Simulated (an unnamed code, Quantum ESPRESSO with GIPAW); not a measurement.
# Solid-state NMR of RbCaH3 by GIPAW

The task is to compute the NMR parameters of RbCaH3 site by site.

Main program and level: Quantum ESPRESSO with GIPAW 8.0dev (patched build); DFT, PBE, plane-wave PAW (pslibrary 1.0.0 recipes), scalar-relativistic, GIPAW; a patched development version of the program.

**1. Starting point**

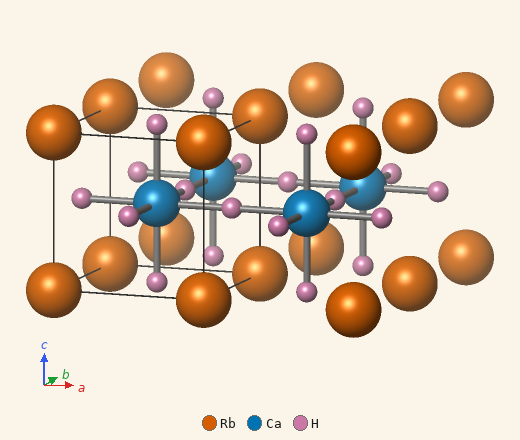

The cell as given, slightly off an axis (rubidium orange, calcium blue, hydrogen pink). 2×2×1 cells are drawn. Some periodic images of atoms are drawn too.

The cell is an entry of the Crystallography Open Database; it need not be the form that is stable at ambient conditions.

A relaxation of the atoms beforehand (Quantum ESPRESSO with GIPAW) moved none by more than 0.003 Å.

**2. The SCF step**

First the ground state. The response equations take the occupied wavefunctions as exact, so conv_thr is set much tighter than for an energy. No empty states are asked for: the response is solved without them. The D3 switch adds an energy alone and leaves the states untouched. The mesh has a spacing of 0.28 Å⁻¹ at most. The PAW files were made with ld1.x from the pslibrary 1.0.0 recipes, with GIPAW reconstruction switched on.

scf.in

```
&control
  calculation = 'scf'
  prefix = 'x'
  outdir = './tmp/'
  pseudo_dir = './'
/
&system
  ibrav = 0
  nat = 5
  ntyp = 3
  ecutwfc = 55
  ecutrho = 330
  nbnd = 11
  vdw_corr = 'grimme-d3'
  dftd3_version = 4
/
&electrons
  conv_thr = 1.0d-10
  mixing_beta = 0.7
  electron_maxstep = 100
/
ATOMIC_SPECIES
  Rb 85.468 Rb.pbe-spn-kjpaw_psl.1.0.0-gipaw.UPF
  Ca 40.078 Ca.pbe-spn-kjpaw_psl.1.0.0-gipaw.UPF
  H 1.008 H.pbe-kjpaw_psl.1.0.0-gipaw.UPF
CELL_PARAMETERS angstrom
  4.54700000 0.00000000 0.00000000
  0.00000000 4.54700000 0.00000000
  0.00000000 0.00000000 4.54700000
ATOMIC_POSITIONS crystal
  Rb 0.00000000 0.00000000 0.00000000
  Ca 0.50000000 0.50000000 0.50000000
  H 0.50000000 0.50000000 0.00000000
  H 0.50000000 0.00000000 0.50000000
  H 0.00000000 0.50000000 0.50000000
K_POINTS automatic
  5 5 5 0 0 0
```

Started as:

```sh
$ mpirun -np 2 pw.x -nk 2 -in scf.in > scf.out
```

The program printed:

```text
using ibrav=0 with symmetry is DISCOURAGED, use correct ibrav instead

     bravais-lattice index     =            0
     lattice parameter (alat)  =       8.5926  a.u.
     unit-cell volume          =     634.4121 (a.u.)^3
     number of atoms/cell      =            5
     number of atomic types    =            3
     number of electrons       =        22.00
     number of Kohn-Sham states=           11
     kinetic-energy cutoff     =      55.0000  Ry
     charge density cutoff     =     330.0000  Ry
     scf convergence threshold =      1.0E-10
     mixing beta               =       0.7000
     number of iterations used =            8  plain     mixing
     Exchange-correlation= SLA-PW-PBX-PBC
                           (   1   4   3   4   0   0   0)
[...]
Rb                9.00    85.46800     Rb( 1.00)
     Ca               10.00    40.07800     Ca( 1.00)
     H                 1.00     1.00800     H ( 1.00)

     48 Sym. Ops., with inversion, found
[...]
DFT-D3 Dispersion Correction (3-body terms):
       Reference C6 values for interpolation:

         atom   Coordination number   C6
         H          0.912             6.05
         H          0.000            15.18
         Ca         0.000          4705.37
         Ca         0.983          3050.38
         Ca         1.935           686.67
         Rb         0.000         12277.55
         Rb         0.974           952.52

       Values used:

         atom   Coordination number  R0_AB[au]  C6      C8
         Rb        15.521            4.363    952.52 260868.18
         Ca        13.462            3.877    686.67 103151.01
         H          2.464            2.062      6.05     73.18
         H          2.464            2.062      6.05     73.18
         H          2.464            2.062      6.05     73.18

         Molecular C6 ( Ry / a.u.^6 ) =      4090.79

     number of k points=    10
[...]
Dense  grid:    64229 G-vectors     FFT dimensions: (  50,  50,  50)

     Smooth grid:    35033 G-vectors     FFT dimensions: (  45,  45,  45)

     Check: negative core charge=   -0.000001

     Initial potential from superposition of free atoms

     starting charge      21.9723, renormalised to      22.0000
     Starting wfcs are   19 randomized atomic wfcs

     Self-consistent Calculation

     iteration #  1     ecut=    55.00 Ry     beta= 0.70
     Davidson diagonalization with overlap
     ethr =  1.00E-02,  avg # of iterations =  1.7

     total energy              =    -377.00533720 Ry
     estimated scf accuracy    <       0.34634922 Ry

     iteration #  2     ecut=    55.00 Ry     beta= 0.70
     Davidson diagonalization with overlap
     ethr =  1.57E-03,  avg # of iterations =  4.7

     total energy              =    -377.10893679 Ry
     estimated scf accuracy    <       0.01047134 Ry

     iteration #  3     ecut=    55.00 Ry     beta= 0.70
     Davidson diagonalization with overlap
     ethr =  4.76E-05,  avg # of iterations =  5.7

     total energy              =    -377.11802422 Ry
     estimated scf accuracy    <       0.00157141 Ry

[...]
total energy              =    -377.11875972 Ry
[...]
iteration # 18     ecut=    55.00 Ry     beta= 0.70
     Davidson diagonalization with overlap
     ethr =  9.20E-12,  avg # of iterations =  2.0

     total energy              =    -377.11875972 Ry
     estimated scf accuracy    <          4.6E-09 Ry

     iteration # 19     ecut=    55.00 Ry     beta= 0.70
     Davidson diagonalization with overlap
     ethr =  9.20E-12,  avg # of iterations =  4.9

     End of self-consistent calculation
     [one-electron energies left out]

!    total energy              =    -377.11875972 Ry
     total all-electron energy =     -7326.933401 Ry
     estimated scf accuracy    <          1.4E-11 Ry

     The total energy is the sum of the following terms:
     one-electron contribution =     -49.20581112 Ry
     hartree contribution      =      30.05039573 Ry
     xc contribution           =     -33.58828854 Ry
     ewald contribution        =     -82.29403220 Ry
     DFT-D3 Dispersion         =      -0.04406298 Ry
     one-center paw contrib.   =    -242.03696062 Ry

     convergence has been achieved in  19 iterations
[...]
JOB DONE.
```

Hardware: 2 MPI ranks of Arm Neoverse N1, shared host.

It converged in 19 cycles to an estimated accuracy of 1e-11 Ry, on 10 irreducible k-points.

**3. GIPAW: job nmr**

A uniform field breaks periodicity, so gipaw.x applies it as a wave of small q and takes the limit. It solves for the first-order states, builds the induced current and gets the field at each nucleus by Biot–Savart; the PAW spheres add what the smooth waves miss near the nuclei. pawproj makes the reconstruction use the PAW data sets' own projectors.

nmr.in

```
&inputgipaw
  job = 'nmr'
  prefix = 'x'
  tmp_dir = './tmp/'
  restart_mode = 'from_scratch'
  verbosity = 'low'
  q_gipaw = 0.01
  spline_ps = .true.
  conv_threshold = 1.0d-14
  use_nmr_macroscopic_shape = .true.
  pawproj(1) = .true.
  pawproj(2) = .true.
  pawproj(3) = .true.
/
```

Started as:

```sh
$ mpirun -np 2 gipaw.x -nk 2 -in nmr.in > nmr.out
```

The program printed:

```text
[banner, memory and clock lines left out]
[a note of our patched build left out]

     Parallelizing q-star over 1 images

     IMPORTANT: XC functional enforced from input :
     Exchange-correlation= PBE
                           (   1   4   3   4   0   0   0)
     Any further DFT definition will be discarded
     Please, verify this is what you really want

     Check: negative core charge=   -0.000001
[...]
projs nearly linearly dependent: l=0  n1,n2= 1, 2  s=  0.99581283
[...]
projs nearly linearly dependent: l=0  n1,n2= 1, 2  s=  0.99170024
[...]
projs nearly linearly dependent: l=0  n1,n2= 1, 2  s=  0.99968852
[...]
alpha_pv=     76.9767 eV

     spline_ps is .false., expect some extrapolation errors

     q-space interpolation up to    66.00 Rydberg

     GIPAW job: nmr
     NMR macroscopic correction: yes
             0.6667          0.0000          0.0000
             0.0000          0.6667          0.0000
             0.0000          0.0000          0.6667
[...]
Computing the magnetic susceptibility     isolve=0    ethr=  0.1000E-13
     Starting from scratch
     k-point #    1 of     5      pool #  1
[...]
End of magnetic susceptibility calculation

     f-sum rule (1st term):
           -23.6079          0.0000          0.0000
             0.0000        -23.6079          0.0000
             0.0000          0.0000        -23.6079

     f-sum rule (2nd term):
            -0.3227          0.0000          0.0000
             0.0000         -0.3227          0.0000
             0.0000          0.0000         -0.3227

     f-sum rule (should be   -23.9317):
           -23.9306          0.0000          0.0000
             0.0000        -23.9306          0.0000
             0.0000          0.0000        -23.9306

[... susceptibilities left out ...]
     Contributions to the NMR chemical shifts: -------------------------------

     Macroscopic shape contribution in ppm:                    4.38
             4.3792         -0.0000         -0.0000
            -0.0000          4.3792         -0.0000
            -0.0000         -0.0000          4.3792

     Core contribution in ppm:

     Atom  1  Rb  pos: (  0.000000  0.000000  0.000000)  core sigma:        3328.08
     Atom  2  Ca  pos: (  0.500000  0.500000  0.500000)  core sigma:        1265.05
     Atom  3  H   pos: (  0.500000  0.500000  0.000000)  core sigma:           0.00
     Atom  4  H   pos: (  0.500000  0.000000  0.500000)  core sigma:           0.00
     Atom  5  H   pos: (  0.000000  0.500000  0.500000)  core sigma:           0.00

     Bare contribution in ppm:

     Atom  1  Rb  pos: (  0.000000  0.000000  0.000000)  bare sigma:         111.52
[...]
Atom  2  Ca  pos: (  0.500000  0.500000  0.500000)  bare sigma:          69.33
[...]
Atom  3  H   pos: (  0.500000  0.500000  0.000000)  bare sigma:          20.49
[...]
Atom  4  H   pos: (  0.500000  0.000000  0.500000)  bare sigma:          20.49
[...]
Atom  5  H   pos: (  0.000000  0.500000  0.500000)  bare sigma:          20.49
[...]
Diamagnetic contribution in ppm:

     Atom  1  Rb  pos: (  0.000000  0.000000  0.000000)  dia sigma:         -15.97
[...]
Atom  2  Ca  pos: (  0.500000  0.500000  0.500000)  dia sigma:          -4.27
[...]
Atom  3  H   pos: (  0.500000  0.500000  0.000000)  dia sigma:           0.96
[...]
Atom  4  H   pos: (  0.500000  0.000000  0.500000)  dia sigma:           0.96
[...]
Atom  5  H   pos: (  0.000000  0.500000  0.500000)  dia sigma:           0.96
[...]
Paramagnetic contribution in ppm:

     Atom  1  Rb  pos: (  0.000000  0.000000  0.000000)  para sigma:       -1036.84
[...]
Atom  2  Ca  pos: (  0.500000  0.500000  0.500000)  para sigma:        -648.92
[...]
Atom  3  H   pos: (  0.500000  0.500000  0.000000)  para sigma:           0.00
[...]
Atom  4  H   pos: (  0.500000  0.000000  0.500000)  para sigma:           0.00
[...]
Atom  5  H   pos: (  0.000000  0.500000  0.500000)  para sigma:           0.00
[...]
Paramagnetic US occ-occ contribution in ppm:

     Atom  1  Rb  pos: (  0.000000  0.000000  0.000000)  para_oo sigma:          -0.09
[...]
Atom  2  Ca  pos: (  0.500000  0.500000  0.500000)  para_oo sigma:           0.02
[...]
Atom  3  H   pos: (  0.500000  0.500000  0.000000)  para_oo sigma:           0.00
[...]
Atom  4  H   pos: (  0.500000  0.000000  0.500000)  para_oo sigma:           0.00
[...]
Atom  5  H   pos: (  0.000000  0.500000  0.500000)  para_oo sigma:           0.00
[...]
Paramagnetic US L_R Q_R contribution in ppm:

     Atom  1  Rb  pos: (  0.000000  0.000000  0.000000)  para_lq sigma:         730.38
[...]
Atom  2  Ca  pos: (  0.500000  0.500000  0.500000)  para_lq sigma:         273.73
[...]
Atom  3  H   pos: (  0.500000  0.500000  0.000000)  para_lq sigma:           0.00
[...]
Atom  4  H   pos: (  0.500000  0.000000  0.500000)  para_lq sigma:           0.00
[...]
Atom  5  H   pos: (  0.000000  0.500000  0.500000)  para_lq sigma:           0.00
[...]
Total NMR chemical shifts in ppm: ---------------------------------------
     (adopting the Simpson convention for anisotropy and asymmetry)-----------

     Atom  1  Rb  pos: (  0.000000  0.000000  0.000000)  Total sigma:        3121.45
          3121.4490         -0.0000         -0.0000
             0.0000       3121.4490          0.0000
            -0.0000          0.0000       3121.4490

     Rb      1    anisotropy:      0.00    eta:    0.0000
[...]
Atom  2  Ca  pos: (  0.500000  0.500000  0.500000)  Total sigma:         959.34
           959.3381         -0.0000          0.0000
             0.0000        959.3381          0.0000
             0.0000          0.0000        959.3381

     Ca      2    anisotropy:     -0.00    eta:    0.0000
[...]
Atom  3  H   pos: (  0.500000  0.500000  0.000000)  Total sigma:          25.83
            26.0703          0.0000         -0.0000
             0.0000         26.0703         -0.0000
            -0.0000         -0.0000         25.3633

     H       3    anisotropy:     -0.71    eta:    0.0000
[...]
Atom  4  H   pos: (  0.500000  0.000000  0.500000)  Total sigma:          25.83
[... its tensor is left out ...]
     Atom  5  H   pos: (  0.000000  0.500000  0.500000)  Total sigma:          25.83
[... its tensor is left out ...]
```

The f-sum rule is met to 0.0011 of 23.9 (0.005 %). Converged shieldings require that this miss be small, but a small miss does not prove them.

From the symmetric part of each tensor, with principal values σ11 ≤ σ22 ≤ σ33: σ_iso is their mean, the span is σ33 − σ11 and the skew 3(σ_iso − σ22)/span. (gipaw.x prints an anisotropy in another convention.)

| site | atom no. | atoms in cell | σ_iso (ppm) | span (ppm) | skew |
| --- | --- | --- | --- | --- | --- |
| Rb | 1 | 1 | 3117 | 0 | - |
| Ca | 2 | 1 | 955 | 0 | - |
| H | 3 | 3 | 21.46 | 0.71 | -1.00 |

The printed totals hold a macroscopic shape term of 4.4 ppm, which is taken off the shieldings here and below (some reference lines add a sphere's term back, as they say). It is the term of a spherical sample, from the valence susceptibility, a rough estimate, since the susceptibility converges slowly and lacks part of the PAW terms. Differences within the crystal don't depend on it, but shieldings of different compounds can't be compared to better than a few ppm without it.

Rb and Ca sit on cubic site symmetry, where the tensor must be isotropic. An axis of order three or more runs through H, so two principal values coincide and the skew is ±1.

**4. Quadrupolar couplings**

2H has a quadrupole moment, which couples to the field gradient and broadens the lines. The gradient is a property of the ground-state density and needs no response; it is taken from a second code that counts the whole PAW charge. C_Q = eQV_zz/h, with Q = 0.00285783 barn for 2H.

This step: DFT, PBE, plane-wave PAW, default files (PAW set soft_2), scalar-relativistic, field gradients (unnamed code), on the same atoms.

input.yaml

```yaml
crystal:
  lattice:
    - [4.547, 0.0, 0.0]
    - [0.0, 4.547, 0.0]
    - [0.0, 0.0, 4.547]
  atoms:
    - { symbol: Rb, position: [0.0, 0.0, 0.0] }
    - { symbol: Ca, position: [0.5, 0.5, 0.5] }
    - { symbol: H, position: [0.5, 0.5, 0.0] }
    - { symbol: H, position: [0.5, 0.0, 0.5] }
    - { symbol: H, position: [0.0, 0.5, 0.5] }
kpoints:
  mp_grid: { grid: [5, 5, 5] }
scf:
  occupations: { method: fixed }
hamiltonian:
  xc: pbe
output:
  forces: false
  stress: false
  efg:
    quadrupole_moments_barn: { Rb: 0.1335, Ca: -0.0408, H: 0.00285783 }
```

Started as:

```sh
$ dft run input.yaml --threads 2 --pin off --max-ram 4096MiB --backend cpu --events-out ev --progress --plain --runs-dir out
```

The program printed:

```text
[... set-up, SCF cycles and energies left out ...]
--- PAW observables at the nuclei: V_zz in 10²¹ V/m², potentials from the cell's mean, atoms counted from 1 ---
  atom   1  Rb V_zz =    +0.000000   η = 0.0000   by run symmetry: forbidden   C_q = +0.0000 MHz
  atom   2  Ca V_zz =    +0.000000   η = 0.0000   by run symmetry: forbidden   C_q = -0.0000 MHz
  atom   3  H  V_zz =    +0.394421   η = 0.0000   by run symmetry: allowed   C_q = +0.0273 MHz
  atom   4  H  V_zz =    +0.394421   η = 0.0000   by run symmetry: allowed   C_q = +0.0273 MHz
  atom   5  H  V_zz =    +0.394421   η = 0.0000   by run symmetry: allowed   C_q = +0.0273 MHz
[the lines on potentials at the nuclei are left out]
```

It took 2.1 s on 2 threads; peak memory 0.32 GiB.

gipaw.x (job efg) gives them too; on PAW files it lacks the augmentation charge of neighbouring atoms. V_zz in 10²¹ V/m²:

| site | unnamed code | gipaw.x | η_Q, first | η_Q, second |
| --- | --- | --- | --- | --- |
| H | 0.394 | 0.194 | 0.00 | 0.00 |

Among gradients over 0.05 the ratio is farthest from one on H, by 51 %; the first column is used below.

**5. NMR parameters by site**

Covalently bonded atoms count as neighbours within 1.18 times the sum of their radii. Otherwise a cation's neighbours lie within 1.2 times its shortest bond (1.3 for large cations, each anion's radius taken off where they differ), and an anion's are the cations that count it.

| site | atom no. | atoms in cell | surroundings | bonds (Å) | σ_iso (ppm) | C_Q (MHz) | η_Q |
| --- | --- | --- | --- | --- | --- | --- | --- |
| Rb | 1 | 1 | RbH12 | 3.215 | 3117 | 0.00 | 0.00 |
| Ca | 2 | 1 | CaH6 | 2.273 | 955 | 0.00 | 0.00 |
| H | 3 | 3 | bound to Ca2Rb4 | 2.27 to 3.22 | 21.46 | 0.027 | 0.00 |

**6. Other settings and structures**

Each row names what was changed: another functional shows how far the paramagnetic term hangs on the exchange-correlation form; another cell volume at fixed fractional coordinates shows the pull of bond length.

Changes of σ_iso (ppm) against the run above (PBE, cutoffs 55 and 330 Ry, mesh 5×5×5).

| run | f-sum miss | Rb | Ca | H |
| --- | --- | --- | --- | --- |
| revPBE | 9.0e-4 | +16.9 | +15.6 | +0.30 |
| PBEsol | 0.0011 | -22.0 | -20.5 | -0.55 |
| volume × 1.040 | 1.0e-3 | +17.2 | +11.2 | +0.03 |

The largest move is -22.0 ppm, on Rb, from PBEsol.

**7. What goes wrong with a poor setting**

One more run, with a slip of the kind that is easily made.

scf.in, as its differences from that of step 2:

```diff
@@ -29,3 +29,3 @@
   0.00000000 0.00000000 4.54700000
-ATOMIC_POSITIONS crystal
+ATOMIC_POSITIONS cristal
   Rb 0.00000000 0.00000000 0.00000000
```

Started as:

```sh
$ mpirun -np 2 pw.x -nk 2 -in scf.in > scf.out
```

The program printed:

```text
Error in routine read_cards:
     unknown option for ATOMIC_POSITION: ATOMIC_POSITIONS CRISTAL

     stopping ...
```

The program stopped with an error: Error in routine read_cards: unknown option for ATOMIC_POSITION: ATOMIC_POSITIONS CRISTAL. The fault: a misspelt option of a card. 

**8. Summary of results**

```
1H shielding without shape term   : 21.46 ppm
2H size of C_Q                    : 0.027 MHz
43Ca shielding without shape term : 955 ppm
87Rb shielding without shape term : 3117 ppm
```

1H has one site (bound to Ca2Rb4), with isotropic shielding 21.46 ppm (shape term left out). A shift needs a reference, δ = σ_ref − σ, fixed on measured compounds; for 1H of this kind at this level too few were at hand, or they scattered too widely about a line, so none is given. A finer mesh and a higher cutoff were not carried through on these files. The largest change with the functional is 22.0 ppm in absolute shielding; part of that drops out once each functional has its own reference line. The scalar-relativistic files are used with non-relativistic response operators, which weighs most on the heavy atoms' own shieldings. Hydrogen's values are less sure: the bulk susceptibility matters on its narrow scale, and it is treated as a fixed classical nucleus at 0 K. This build of gipaw.x prints that it is not audited and that its numbers are no references by themselves. It also reports spline_ps as false although the input sets it; why was not traced. Without spin-orbit coupling, gradients at and beside the heavy atoms are unsure.

[Banner, clock, file and message-heading lines were taken out of the pw.x and gipaw.x logs.]

[Logs are printed without paths, hosts, clocks, repeated set-up lines and the standing remarks that a program may print on its own settings, such as how far it seeks lower states.]

[Hosts, paths, dates, database ids (printed as entryN), source tags and the programs' standing remarks are cut or masked in the printed files.]

[Where no reference line passes its bar on scatter, no shift is given, so a measured shift of this compound may stand uncompared.]
